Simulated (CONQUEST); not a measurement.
# Single-point calculation, with input and output: CdTe

- system: CdTe (8 atoms in the cell)
- method: Kohn-Sham DFT of a periodic cell, PBE, PseudoDojo NC PBE, no spin polarisation (CONQUEST 1.3)

The structure derives from a Materials Project entry. It belongs to a series of runs on one base structure; here: atoms moved at random by about 0.05 A.

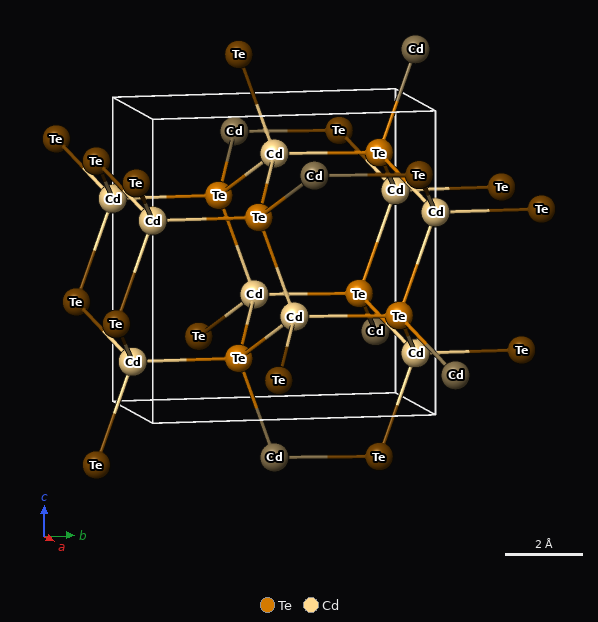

The input geometry (ball-and-stick view of the cell of the calculation, seen slightly off an axis; neighbours outside the cell are drawn fainter). Near neighbours in the crystal (not all of them lie inside the picture): Te has 4 Cd at 2.80 to 2.90 Å; Cd has 4 Te at 2.80 to 2.90 Å.

**The input**
```
IO.Title CdTe
IO.Coordinates coords.dat
IO.FractionalAtomicCoords T
IO.Iprint 2
IO.Iprint_init 1
General.NumberOfSpecies 2
General.PseudopotentialType hamann
AtomMove.TypeOfRun static
AtomMove.FullStress T
Grid.GridCutoff 120
DM.SolutionMethod diagon
Diag.MPMesh T
Diag.GammaCentred T
Diag.MPMeshX 6
Diag.MPMeshY 4
Diag.MPMeshZ 4
Diag.kT 0.00183747
minE.SCTolerance 1e-6
SC.MaxIters 100
IO.AtomChargeOutput T
%block ChemicalSpeciesLabel
1 127.600 Te
2 112.410 Cd
%endblock
```

Run as:
```bash
OMP_NUM_THREADS=1 Conquest
```

**Output**
```
Simulation cell dimensions:     8.7556 a0 x    14.3665 a0 x    15.1652 a0

      Atomic coordinates (a0)
         Atom         X         Y         Z  Species
            1    0.0290   12.5173    5.0092        1
            2    4.4068   12.5173   12.5918        1
            3    4.3691    5.3910    2.5263        1
            4    8.7469    5.3910   10.1089        1
            5    4.2680    7.2276   12.6816        2
            6    8.6458    7.2276    5.0990        2
            7    0.0695   14.3498   10.1109        2
            8    4.4473   14.3498    2.5283        2

         Monkhorst-Pack mesh:   6 x   4 x   4 gamma-centred
        This calculation includes non-local pseudopotentials,
         with a maximum core radius of      6.95226475

    Job title: CdTe
    Job to be run: static calculation

    Ground state search:
      Support functions represented with PAO basis
      1:1 PAO to SF mapping
      Non-spin-polarised electrons
      Solving for the K matrix using diagonalisation
      Using Fermi-Dirac smearing

    Integration grid size:     48 x   72 x   80

    Integration grid spacing:  0.182 a0 x 0.200 a0 x 0.190 a0

    Number of species:  2
    --------------------------------------------------------
    |   #  mass (au)  Charge (e)  SF Rad (a0)  NSF  Label  |
    --------------------------------------------------------
    |   1    127.600      16.000        7.183   18  Te     |
    |   2    112.410      20.000        6.984   19  Cd     |
    --------------------------------------------------------
          SCF tolerance:                 0.00000100
          SCF iterations:               100

    The functional used will be GGA PBE96

           radial cut-off to be used is taken to be max PAO cut-off radius for this species:    6.952265

           greatest ang. mom. for making density from PAOs:  2

           radial cut-off to be used is taken to be max PAO cut-off radius for this species:    6.684721

           greatest ang. mom. for making density from PAOs:  2
    Minimum blocs/proc is     4320. Maximum blocs/proc is     4320
    set_atom_dens: In set_atomic_density, electrons :     144.000000000000
 matrix_size & matrix_size_padH =          148         148

    Screened ion int: energy:    -893.507197068082 Ha

    new_SC_potl: Starting.  Tolerance:  0.10000E-05

    PulayMixSC: Starting Pulay mixing, A_up =  0.500 A_dn =  0.500
    PulayMixSC: Spin non-polarised calculation.
          Harris-Foulkes Energy            :     -1120.858599803610787 Ha
          (TS=0 as O(N) or entropic contribution is negligible)
          DFT Total Energy                 :     -1120.759683770409993 Ha
          Total number of electrons        :       143.999999999999119
    PulayMixSC: Pulay iteration     1 residual:              0.78864E-03
          Harris-Foulkes Energy            :     -1120.815254721801466 Ha
          GroundState Energy (E-(1/2)TS)   :     -1120.815254876507197 Ha
          Free Energy (E-TS)               :     -1120.815255031212928 Ha
          DFT Total Energy                 :     -1120.811950179745963 Ha
          Total number of electrons        :       144.000070911388008
    PulayMixSC: Pulay iteration     2 residual:              0.31398E-03
          Harris-Foulkes Energy            :     -1120.813627599096208 Ha
          GroundState Energy (E-(1/2)TS)   :     -1120.813627689650275 Ha
          Free Energy (E-TS)               :     -1120.813627780204115 Ha
          DFT Total Energy                 :     -1120.813432504181719 Ha
          Total number of electrons        :       144.000102828002014
    PulayMixSC: Pulay iteration     3 residual:              0.14216E-03
          Harris-Foulkes Energy            :     -1120.813489591250345 Ha
          GroundState Energy (E-(1/2)TS)   :     -1120.813489697832665 Ha
          Free Energy (E-TS)               :     -1120.813489804415212 Ha
          DFT Total Energy                 :     -1120.813483986384881 Ha
          Total number of electrons        :       144.000141540353042
    PulayMixSC: Pulay iteration     4 residual:              0.14964E-04
          Harris-Foulkes Energy            :     -1120.813486716067473 Ha
          GroundState Energy (E-(1/2)TS)   :     -1120.813486820225080 Ha
          Free Energy (E-TS)               :     -1120.813486924382687 Ha
          DFT Total Energy                 :     -1120.813485371814068 Ha
          Total number of electrons        :       144.000142292250160
    PulayMixSC: Pulay iteration     5 residual:              0.43818E-05
          Harris-Foulkes Energy            :     -1120.813486267333928 Ha
          GroundState Energy (E-(1/2)TS)   :     -1120.813486371600675 Ha
          Free Energy (E-TS)               :     -1120.813486475867649 Ha
          DFT Total Energy                 :     -1120.813486035549204 Ha
          Total number of electrons        :       144.000142445596026
    PulayMixSC: Pulay iteration     6 residual:              0.96049E-06
    PulayMixSC: Reached SCF tolerance of  0.96049E-06 after      6 iterations
      | Number of electrons      =       144.000142
      |* band energy as 2Tr[K.H] =      -180.571147476490495 Ha
      |  screened ion-ion energy =      -893.507197068081950 Ha
      |  Ha correction           =         4.135504678332086 Ha
      |  XC correction           =       -50.870658646310247 Ha
      | GS Energy as E-(1/2)TS   =     -1120.813486371600675 Ha
      | Free Energy as E-TS      =     -1120.813486475867649 Ha
      |* Harris-Foulkes energy   =     -1120.813486267333928 Ha
      |* DFT total energy        =     -1120.813486035549204 Ha
      |  estimated accuracy      =        -0.000000231784725 Ha

    force: Forces on atoms (Ha/a0)
    force:  Atom   X              Y              Z
    force:     1   0.0018160178   0.0041634567   0.0022903102
    force:     2   0.0018160178   0.0041634567   0.0022903102
    force:     3  -0.0042317800  -0.0020572013   0.0016553129
    force:     4  -0.0042317800  -0.0020572013   0.0016553129
    force:     5   0.0037987500  -0.0038475317  -0.0016075871
    force:     6   0.0037987500  -0.0038475317  -0.0016075871
    force:     7  -0.0019761342   0.0011740969  -0.0026696031
    force:     8  -0.0019761342   0.0011740969  -0.0026696031

    force: Maximum force :        0.00423178(Ha/a0) on atom         3 in x direction
    force: Force Residual:        0.00487305 Ha/a0
    force: Total stress:         -1.51744169    -0.12453410    -0.34728293 GPa
                            -0.12453410    -1.83987905     0.19651594
                            -0.34728293     0.19651594    -1.38562736
    force: Average pressure:      1.58098270 GPa

    force: Finished force
    get_E_and_F: Change in energy during last step of electronic optimisation:  0.44873E-06

    BIBLIOGRAPHY: Please consider citing the following references in the conquest.bib file

    CONQUEST:         Bowler2002pt, Miyazaki2004, Nakata2020
    Basis:            Bowler2019
    DM:               Bowler:2006xr
    Pseudopotentials: Hamann2013, Bowler2019
    XC functional:    Perdew1996
```

**File coords.dat**
```
    8.7556059833     0.0000000000     0.0000000000
    0.0000000000    14.3665147012     0.0000000000
    0.0000000000     0.0000000000    15.1651544145
8
  0.0033090000   0.8712830000   0.3303120000 1 T T T
  0.5033090000   0.8712830000   0.8303120000 1 T T T
  0.4990085000   0.3752490000   0.1665855000 1 T T T
  0.9990085000   0.3752490000   0.6665855000 1 T T T
  0.4874545000   0.5030890000   0.8362325000 2 T T T
  0.9874545000   0.5030890000   0.3362325000 2 T T T
  0.0079350000   0.9988390000   0.6667210000 2 T T T
  0.5079350000   0.9988390000   0.1667210000 2 T T T
```

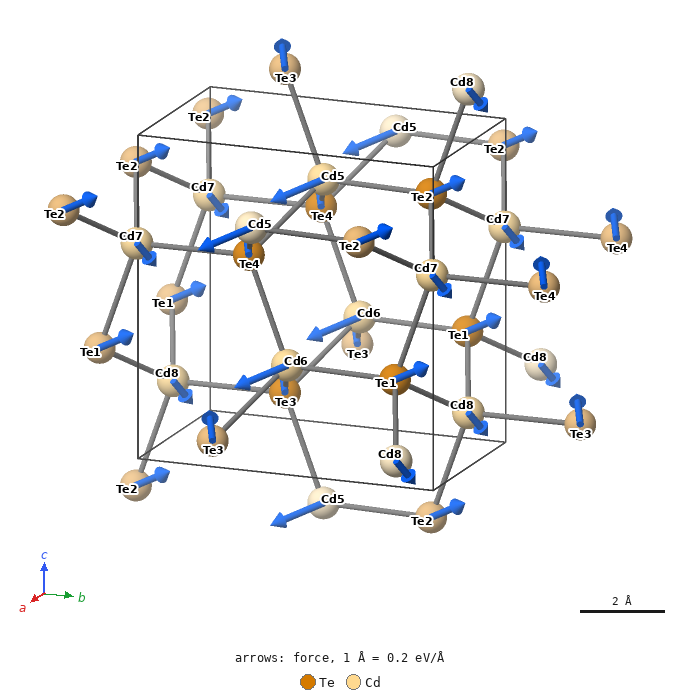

Forces on the atoms as blue arrows (ball-and-stick view of the cell of the calculation, seen slightly off an axis; neighbours outside the cell are drawn fainter; atoms are numbered from 1 in the order of the input). The largest act on Cd5, Cd6 (0.29 eV/Å); all 4 Te atoms (0.26 eV/Å); Cd7, Cd8 (0.18 eV/Å). The geometry is not a stationary point of this energy.

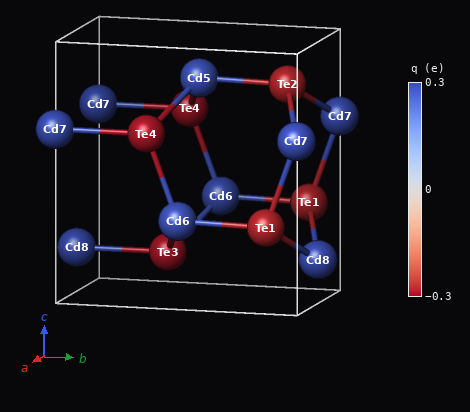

Mulliken charges, as the colour of each atom (ball-and-stick view of the cell of the calculation, seen slightly off an axis; atoms are numbered from 1 in the order of the input). By element: Te −0.29 to −0.28 and Cd +0.28 to +0.29 e.

**Key numbers**

- outcome: converged
- space group (tolerance 0.01 Å): P1 (1)
- electrons treated: 144
- free energy: −30498.8887 eV
- Fermi energy: −4.179 eV
- gap on the k-point mesh: 0.83 eV
- pressure: 1.58 GPa
- largest force (length of the vector): 0.290 eV/Å
- hardware: 1 thread of AMD EPYC (Zen 3), 16 GiB of memory available, shared host
- wall time: 1.7 min
- peak memory: 1.2 GiB
